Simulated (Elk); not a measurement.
## How TiS2 absorbs and reflects light

Aim: the dielectric function of TiS2, and the optical constants that follow from it. The cell comes from an older database entry, whose edges can differ from later determinations, mostly by under a per cent.

Method: DFT, LDA, all-electron APW+lo, Dirac cores, scalar-relativistic bands, independent-particle optical response without local fields, in Elk 11.2.3 (patched build).

The database entry behind the starting cell is an old determination (1949), so it need not match the best structure at ambient conditions.

## (1) Set-up

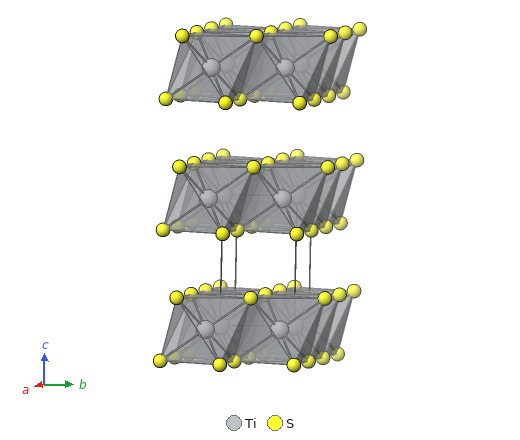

Start, viewed slightly off an axis; titanium light grey, sulfur yellow. 2×1×2 cells are drawn. Some periodic images of atoms are drawn too.

As a file:

```cif
data_structure
_symmetry_space_group_name_H-M 'P-3m1'
_symmetry_Int_Tables_number 164
_cell_length_a 3.4120
_cell_length_b 3.4120
_cell_length_c 5.6950
_cell_angle_alpha 90.000
_cell_angle_beta 90.000
_cell_angle_gamma 120.000
_cell_volume 57.42
loop_
_atom_site_label
_atom_site_type_symbol
_atom_site_symmetry_multiplicity
_atom_site_Wyckoff_symbol
_atom_site_fract_x
_atom_site_fract_y
_atom_site_fract_z
_atom_site_occupancy
Ti1 Ti 1 a 0.00000 0.00000 0.00000 1
S1 S 2 d 0.66667 0.33333 0.75000 1
```

## (2) Ground state

First the ground state: is it a metal or has it a gap?

This step: DFT, LDA, all-electron APW+lo, Dirac cores, scalar-relativistic bands, ground state (Elk 11.2.3 (patched build)).

File elk.in:

```
tasks
  0
  120

xctype
  3

nempty
  9

lorbcnd
  .true.

rgkmax
  7.0

swidth
  0.0018375

maxscl
  100

epsengy
  1e-05

sppath
  './'

avec
  6.447745537210 0.000000000000 0.000000000000
  -3.223872768605 5.583911432361 0.000000000000
  0.000000000000 0.000000000000 10.761990279744

atoms
  2
  'Ti.in'
  1
  0.000000000000 0.000000000000 0.000000000000   0.000 0.000 0.000
  'S.in'
  2
  0.666666666667 0.333333333333 0.750000000000   0.000 0.000 0.000
  0.333333333333 0.666666666667 0.250000000000   0.000 0.000 0.000

ngridk
  9 9 5
```

Launch:

```sh
$ OMP_NUM_THREADS=4 elk
```

Numbers of over 12 decimals in the logs are rounded to 6 here.

The program printed:

```text
┌─────────────────────────┐
│ Elk code version 11.2.3 │
└─────────────────────────┘

All units are atomic (Hartree, Bohr, etc.)

┌─────────────────────────────────────────────────┐
│ Ground-state run starting from atomic densities │
└─────────────────────────────────────────────────┘

Lattice vectors :
   6.447745537       0.000000000       0.000000000
  -3.223872769       5.583911432       0.000000000
   0.000000000       0.000000000       10.76199028

Reciprocal lattice vectors :
  0.9744778653      0.5626150579      -0.000000000
   0.000000000       1.125230116       0.000000000
   0.000000000      -0.000000000      0.5838311636

Unit cell volume      :    387.4708239
Brillouin zone volume :   0.6401777841

Muffin-tin inner radius fraction :   0.1000000000E-01

Nuclei treated as point charges

Species : 1 (Ti)
 parameters loaded from : Ti.in
 name : titanium
 nuclear charge    :   -22.00000000
 electronic charge :    22.00000000
 atomic mass :    87256.20317
 muffin-tin radius :    2.370314013
 number of radial points in muffin-tin :    497
 inner part over the whole radius :   0.9713655827E-02
 number on inner part of muffin-tin    :    349
 approximate nuclear radius :   0.6805665174E-04
 number of mesh points to nuclear radius :    163
 atomic positions (lattice), magnetic fields (Cartesian) :
  1 :   0.00000000  0.00000000  0.00000000    0.00000000  0.00000000  0.00000000

Species : 2 (S)
 parameters loaded from : S.in
 name : sulphur
 nuclear charge    :   -16.00000000
 electronic charge :    16.00000000
 atomic mass :    58450.91931
 muffin-tin radius :    2.172787845
 number of radial points in muffin-tin :    397
 inner part over the whole radius :   0.9738016576E-02
 number on inner part of muffin-tin    :    277
 approximate nuclear radius :   0.6195814986E-04
 number of mesh points to nuclear radius :    126
 atomic positions (lattice), magnetic fields (Cartesian) :
  1 :  -0.33333333  0.33333333 -0.25000000    0.00000000  0.00000000  0.00000000
  2 :   0.33333333 -0.33333333  0.25000000    0.00000000  0.00000000  0.00000000

Total number of atoms per unit cell :    3
Total muffin-tin volume :    141.7186620
 ratio of muffin-tin to unit cell volume :   0.3657531180

Spin treatment :
 spin-unpolarised

Number of Bravais lattice symmetries :   24
Number of crystal symmetries         :   12
Crystal has inversion symmetry
Real symmetric eigensolver will be used

k-point grid :      9     9     5
k-point offset :    0.000000000       0.000000000       0.000000000
k-point set is reduced with full crystal symmetry group
Total number of k-points :       50

Muffin-tin radius times maximum |G+k| :    7.000000000
 using average radius
Maximum |G+k| for APW functions       :    3.126912580
Maximum (1/2)|G+k|²                   :    4.888791142
Maximum |G| for potential and density :    12.00000000
Constant for pseudocharge density :    7
 order of it for each species :   14  14
 order of it for pair densities of each species (exact exchange by exxq0 0: 14) :   11   9
Radial integration step length :    1

G-vector grid sizes :     25    25    42
Number of G-vectors :    11333

Maximum angular momentum used for
 APW functions            :    8
 outer part of muffin-tin :    6
 inner part of muffin-tin :    2

Total nuclear charge    :   -54.00000000
Total core charge       :    30.00000000
Total valence charge    :    24.00000000
Total excess charge     :    0.000000000
Total electronic charge :    54.00000000

Effective Wigner radius, rₛ :    1.196517015

Number of empty states         :     27
Total number of valence states :     40
Total number of core states    :     30

Conduction state local-orbitals added automatically
Third-order local-orbitals added for an l without core states : F
Total number of local-orbitals :    170

Exchange-correlation functional :      3     0     0
 Perdew-Wang/Ceperley-Alder, Phys. Rev. B 45, 13244 (1992)
 gradient requirement :    0
 local density approximation (LDA)

Smearing type :    3
 Fermi-Dirac
Smearing width :   0.1837500000E-02
Effective electronic temperature (K) :    580.2366081

Mixing type :    3
 Broyden mixing, J. Phys. A: Math. Gen. 17, L317 (1984)

Kohn-Sham potential initialised from atomic data

┌──────────────────────────────┐
│ Self-consistent loop started │
└──────────────────────────────┘

┌─────────────────┐
│ Loop number : 1 │
└─────────────────┘

Energies :
 Fermi                       :     0.80526922158547E-01
 sum of occupied eigenvalues :     -949.54293643963
 electron kinetic            :      1656.7300086787
 core electron kinetic       :      1561.8773601555
 Coulomb                     :     -3216.2875102685
 Coulomb potential           :     -2486.2931387194
 nuclear-nuclear             :     -252.05079766585
 electron-nuclear            :     -3448.6623080531
 Hartree                     :      484.42559545051
 Madelung                    :     -1973.1409409088
 xc potential                :     -119.97980639891
 exchange                    :     -84.748613767657
 correlation                 :     -4.294812
 electron entropic           :    -0.98549463836011E-06
 total energy                :     -1648.6009288311

Density of states at Fermi energy :   0.3342096849E-01
 (states/Hartree/unit cell)

Estimated indirect band gap :   0.2601703268E-01
 from k-point 1 to k-point 37
Estimated direct band gap   :   0.4995409247E-01
 at k-point 1

Charges :
 core                        :    30.00000000
 valence                     :    24.00000000
 interstitial                :    4.783110917
 muffin-tins (core leakage)
  species : 1 (Ti)
   atom 1                    :    19.88028456     ( -0.3524987140E-05)
  species : 2 (S)
   atom 1                    :    14.66830226     (  0.7882387661E-04)
   atom 2                    :    14.66830226     (  0.7882387661E-04)
 total in muffin-tins        :    49.21688908
 total calculated charge     :    53.99896589
 total charge                :    54.00000000
 error                       :   0.1034109008E-02

┌─────────────────┐
│ Loop number : 2 │
└─────────────────┘

Energies :
 Fermi                       :     0.81247401451809E-01
 sum of occupied eigenvalues :     -949.51877661219
 electron kinetic            :      1656.4831354823
 core electron kinetic       :      1561.7080508023
 Coulomb                     :     -3216.3249799761
 Coulomb potential           :     -2486.2183167403
 nuclear-nuclear             :     -252.05079766585
 electron-nuclear            :     -3448.8135346566
 Hartree                     :      484.53935234638
 Madelung                    :     -1973.2158216059
 xc potential                :     -119.78359535418
 exchange                    :     -84.751896081864
 correlation                 :     -4.294914
 electron entropic           :    -0.13495816306252E-05
 total energy                :     -1648.8886563309

Density of states at Fermi energy :   0.4773246970E-01
 (states/Hartree/unit cell)

Estimated indirect band gap :   0.2468333511E-01
 from k-point 1 to k-point 37
Estimated direct band gap   :   0.4826414395E-01
 at k-point 1

Charges :
 core                        :    30.00000000
 valence                     :    24.00000000
 interstitial                :    4.783511054
 muffin-tins (core leakage)
  species : 1 (Ti)
   atom 1                    :    19.89763169     ( -0.3524989090E-05)
  species : 2 (S)
   atom 1                    :    14.65942863     (  0.7886340407E-04)
   atom 2                    :    14.65942863     (  0.7886340407E-04)
 total in muffin-tins        :    49.21648895
 total calculated charge     :    53.99896798
 total charge                :    54.00000000
 error                       :   0.1032024855E-02

RMS change in Kohn-Sham potential (target) :   0.1726650205     (  0.1000000000E-05)
Absolute change in total energy (target)   :   0.2877274998     (  0.1000000000E-04)

[... 15 loops left out ...]

┌──────────────────┐
│ Loop number : 18 │
└──────────────────┘

Energies :
 Fermi                       :     0.182931
 sum of occupied eigenvalues :     -944.46546474822
 electron kinetic            :      1658.3616831567
 core electron kinetic       :      1561.9079518982
 Coulomb                     :     -3217.3779523500
 Coulomb potential           :     -2484.9480307678
 nuclear-nuclear             :     -252.05079766585
 electron-nuclear            :     -3452.2399150369
 Hartree                     :      486.91276035269
 Madelung                    :     -1974.9039369661
 xc potential                :     -117.87911713715
 exchange                    :     -84.846868079893
 correlation                 :     -4.297432
 electron entropic           :    -0.22299318291147E-03
 total energy                :     -1648.1607921944

Density of states at Fermi energy :    20.58472832
 (states/Hartree/unit cell)

Estimated indirect band gap :   0.1143509192E-02
 from k-point 2 to k-point 1
Estimated direct band gap   :   0.1795451154E-01
 at k-point 32

Charges :
 core                        :    30.00000000
 valence                     :    24.00000000
 interstitial                :    4.818268560
 muffin-tins (core leakage)
  species : 1 (Ti)
   atom 1                    :    20.31182083     ( -0.3525024995E-05)
  species : 2 (S)
   atom 1                    :    14.43495530     (  0.7797261033E-04)
   atom 2                    :    14.43495530     (  0.7797261033E-04)
 total in muffin-tins        :    49.18173144
 total calculated charge     :    53.99907778
 total charge                :    54.00000000
 error                       :   0.9222216437E-03

RMS change in Kohn-Sham potential (target) :   0.1286943256E-07 (  0.1000000000E-05)
Absolute change in total energy (target)   :   0.3040708407E-05 (  0.1000000000E-04)

Convergence targets achieved

┌──────────────────┐
│ Loop number : 19 │
└──────────────────┘

Energies :
 Fermi                       :     0.182931
 sum of occupied eigenvalues :     -944.46546512464
 electron kinetic            :      1658.3616825397
 core electron kinetic       :      1561.9079515605
 Coulomb                     :     -3217.3779520822
 Coulomb potential           :     -2484.9480308660
 nuclear-nuclear             :     -252.05079766585
 electron-nuclear            :     -3452.2399144045
 Hartree                     :      486.91275998815
 Madelung                    :     -1974.9039366493
 xc potential                :     -117.87911679833
 exchange                    :     -84.846868064652
 correlation                 :     -4.297432
 electron entropic           :    -0.22299317313552E-03
 total energy                :     -1648.1607925280

Density of states at Fermi energy :    20.58472742
 (states/Hartree/unit cell)

Estimated indirect band gap :   0.1143509259E-02
 from k-point 2 to k-point 1
Estimated direct band gap   :   0.1795451302E-01
 at k-point 32

Charges :
 core                        :    30.00000000
 valence                     :    24.00000000
 interstitial                :    4.818268561
 muffin-tins (core leakage)
  species : 1 (Ti)
   atom 1                    :    20.31182080     ( -0.3525024724E-05)
  species : 2 (S)
   atom 1                    :    14.43495532     (  0.7797261122E-04)
   atom 2                    :    14.43495532     (  0.7797261122E-04)
 total in muffin-tins        :    49.18173144
 total calculated charge     :    53.99907778
 total charge                :    54.00000000
 error                       :   0.9222216237E-03

┌──────────────────────────────┐
│ Self-consistent loop stopped │
└──────────────────────────────┘

Wrote STATE.OUT
```

Wall time 12 s (4 threads of Arm Neoverse V2, shared host); peak memory 0.09 GiB; 42 s of CPU time.

This step gave:

```
total energy           : -1648 Ha
Fermi energy           : 4.978 eV
DOS at the Fermi level : 0.7565 states/eV/cell
```

There are states at the Fermi level within the smearing, so the occupations stay smeared and the carriers get a Drude term.

## (3) Independent particles

The spectrum is a sum over vertical transitions between filled and empty bands at the fixed density, so many empty bands are needed.

This step: DFT, LDA, all-electron APW+lo, Dirac cores, scalar-relativistic bands, independent-particle optical response without local fields (Elk 11.2.3 (patched build)).

Edit elk.in of step 2 so:

```diff
@@ -1,4 +1,10 @@
 tasks
-  0
-  120
+  121
+
+optcomp
+  1 1
+  3 3
+
+intraband
+  .true.
 
@@ -17,9 +23,7 @@
 swidth
-  0.0018375
+  0.0055124
 
-maxscl
-  100
-
-epsengy
-  1e-05
+wplot
+  400 100 0
+  0.0 0.58799
```

Launch:

```sh
$ OMP_NUM_THREADS=4 elk
```

The program printed:

```text
┌─────────────────────────────────┐
│ Elk code version 11.2.3 started │
└─────────────────────────────────┘

┌────────────────────┐
│ Current task : 121 │
└────────────────────┘
Info(checkmt): changed muffin-tin radius of species 1 (Ti) from   2.4000 to   2.3703
Info(checkmt): changed muffin-tin radius of species 2 (S) from   2.2000 to   2.1728

Info(dielectric):
 dielectric tensor written to EPSILON_ij.OUT
 optical conductivity written to SIGMA_ij.OUT
 plasma frequency written to PLASMA_ij.OUT
 for components
  i = 1, j = 1
  i = 3, j = 3

┌──────────────────┐
│ Elk code stopped │
└──────────────────┘
```

It took 1 s on 4 threads; peak memory 0.03 GiB.

This step gave:

* Drude plasma energy, first axis: 1.636 eV

The Im ε has structure finer than the step of the table below, so its rows give means over 1 eV, whole bins alone (the curve runs from 0.32 to 16.0 eV). Peaks (eV: height): E ∥ x 0.4: 24.9, 1.3: 29.4, 4.4: 11.9; E ∥ z 1.1: 10.1, 1.7: 9.03, 3.9: 10.9, 8.9: 5.81.

Sum at mesh points, not converged in k. Im ε against photon energy; means over each step:

```
photon energy (eV)  E ∥ x  E ∥ z
                 1   20.0   7.57
                 2   15.1   5.99
                 3   8.89   5.40
                 4   10.6   10.1
                 5   7.98   8.63
                 6   4.60   5.56
                 7   2.10   3.61
                 8   2.42   3.71
                 9   3.92   5.09
                10   4.34   4.19
                11   3.46   3.58
                12   2.94   3.18
                13   2.42   2.33
                14   1.77   1.64
                15   1.06  0.939
```

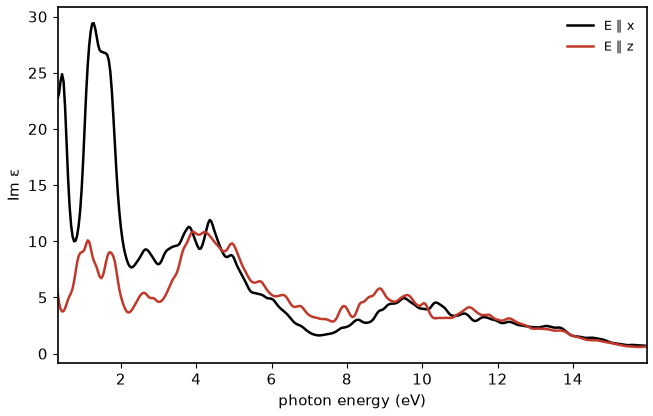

Im ε, plotted against photon energy.

Values under 1 per cm are given as 1; sum at mesh points, not converged in k. Table of absorption coefficient by photon energy:

```
photon energy (eV)  E ∥ x (1/cm)  E ∥ z (1/cm)
              1.00         1.6e5         1.2e5
              2.00         5.7e5         2.1e5
              3.00         4.7e5         2.4e5
              4.00         8.3e5         7.2e5
              5.00         1.2e6         1.1e6
              6.00         1.1e6         1.0e6
              7.00         8.5e5         9.2e5
              8.00         6.5e5         9.8e5
              9.00         1.0e6         1.5e6
             10.00         1.4e6         1.6e6
             11.00         1.6e6         1.5e6
             12.00         1.7e6         1.8e6
             13.00         1.8e6         1.8e6
             14.00         1.9e6         1.9e6
             15.00         1.8e6         1.8e6
```

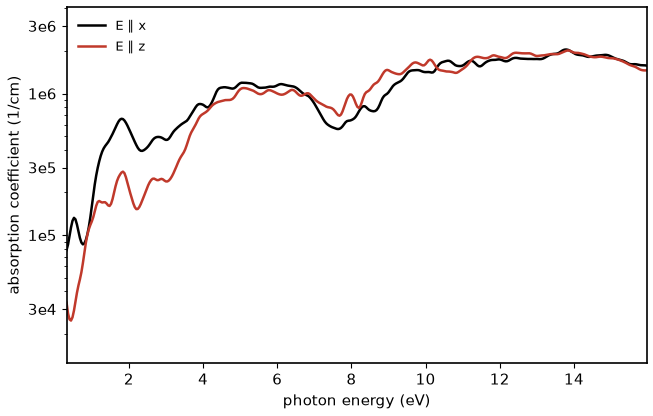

Absorption coefficient, plotted against photon energy.

The reflectivity at normal incidence has structure finer than the step of the table below, so its rows give means over 1 eV, whole bins alone (the curve runs from 0.32 to 16.0 eV). Peaks (eV: height): E ∥ x 0.4: 52.5, 1.8: 59.1, 5.2: 46.2, 15.0: 52.0; E ∥ z 0.8: 38.0, 5.1: 40.4, 8.0: 22.6, 10.2: 37.4, 15.4: 55.0.

Sum at mesh points, not converged in k. The reflectivity at normal incidence by photon energy; means over each step:

```
photon energy (eV)  E ∥ x (%)  E ∥ z (%)
                 1       49.9       35.4
                 2       47.4       28.4
                 3       34.3       28.7
                 4       39.6       37.0
                 5       44.9       38.0
                 6       41.7       33.0
                 7       28.6       24.5
                 8       13.4       19.5
                 9       20.6       28.3
                10       28.4       33.1
                11       31.7       28.6
                12       32.4       35.2
                13       34.3       39.4
                14       43.4       46.0
                15       49.3       51.5
```

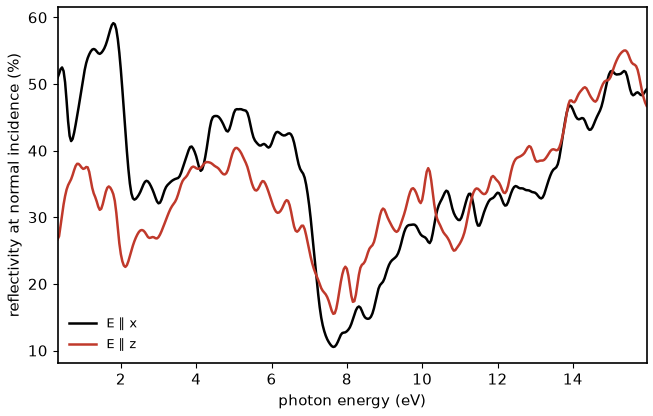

Reflectivity at normal incidence against photon energy.

The loss function −Im 1/ε at q → 0 has structure finer than the step of the table below, so its rows give means over 1 eV, whole bins alone (the curve runs from 0.32 to 16.0 eV). Peaks (eV: height): E ∥ x 7.2: 0.616; E ∥ z 7.3: 0.305.

Sum at mesh points, not converged in k. Loss function −Im 1/ε at q → 0 against energy loss; means over each step:

```
energy loss (eV)   E ∥ x   E ∥ z
               1  0.0256  0.0410
               2  0.0782  0.0713
               3  0.0921  0.0550
               4  0.0889  0.0699
               5   0.119   0.115
               6   0.186   0.181
               7   0.436   0.274
               8   0.315   0.218
               9   0.208   0.189
              10   0.230   0.235
              11   0.278   0.278
              12   0.310   0.277
              13   0.348   0.316
              14   0.345   0.333
              15   0.415   0.415
```

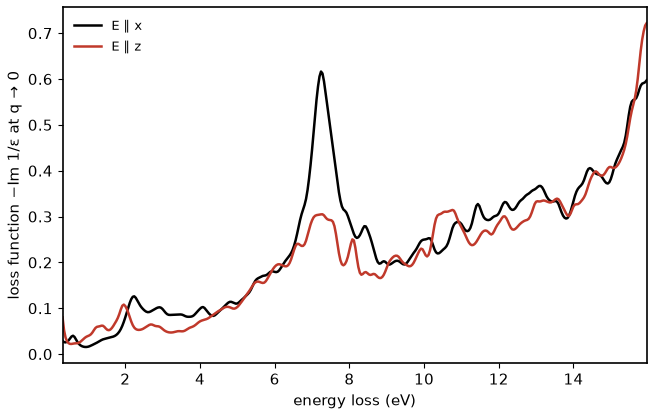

Loss function −Im 1/ε at q → 0 against energy loss.

From ε follow the optical constants at some laser and lamp lines:

```
wavelength (nm)   n x    k x  R (%) x   1/α x   n z    k z  R (%) z   1/α z
           1550  4.67  1.077     43.9  115 nm  3.95  0.925     37.7  133 nm
           1064  5.38  2.564     54.5   33 nm  3.40  1.455     36.7   58 nm
            800  4.11  3.258     55.2   20 nm  3.25  1.121     32.7   57 nm
            532  2.33  1.667     32.8   25 nm  2.88  0.711     25.9   60 nm
            365  2.73  1.745     35.6   17 nm  3.24  1.031     32.0   28 nm
            308  2.39  2.021     38.6   12 nm  3.00  1.774     37.3   14 nm
            193  1.01  1.725     42.5  8.9 nm  1.50  1.625     32.5  9.5 nm
```

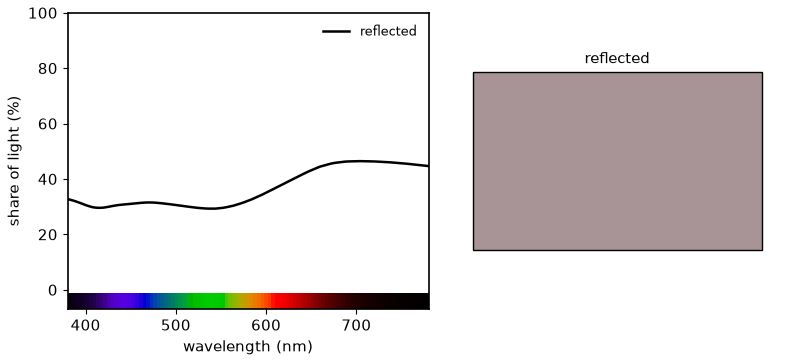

Light reflected across the visible range, with the colour that it makes of daylight (sRGB).

A polished face would reflect 32 % of daylight and look faintly pink-red (CIE x = 0.331, y = 0.325 under D65).

## (4) What came out

| Property | Result |
| --- | --- |
| Drude plasma energy, first axis | 1.64 eV |

**Reading.** At this level (LDA, independent particles) TiS2 is a metal with a Drude plasma energy of 1.6 eV along x and 1.1 eV along z. The mesh is too coarse to trust the carriers' weight, the reflectivity or the colour to better than tens of per cent. Along x the bare Drude plasma energy is 1.6 eV; Re ε first rises through zero at 0.22 eV, far lower, because interband transitions screen the carriers. Im ε is 32 there, so the loss peak at that energy is weak. A polished face would reflect 32 % of daylight and look faintly pink-red (CIE x = 0.331, y = 0.325 under D65). The carriers' damping of 0.15 eV is typed, not computed; at 0.8 eV the carriers give 8 % of Im ε along the first axis; the rest comes from the sum over bands, which at low energy also holds close bands and the noise of the mesh. The run has no spin polarisation; magnetic order or correlation, untested here, could change the spectrum. The sum runs over mesh points 0.24 Å⁻¹ apart with no interpolation, so peaks are partly noise of the mesh, and the Drude plasma energy, a sum over the Fermi surface, isn't converged.

[Machine, clock and banner lines and Python warnings are left out of the logs.]

[Logs are printed without paths, hosts, clocks, repeated set-up lines and the standing remarks that a program may print on its own settings, such as how far it seeks lower states.]

[Hosts, paths, dates, database ids (printed as entryN), source tags and the programs' standing remarks are cut or masked in the printed files.]
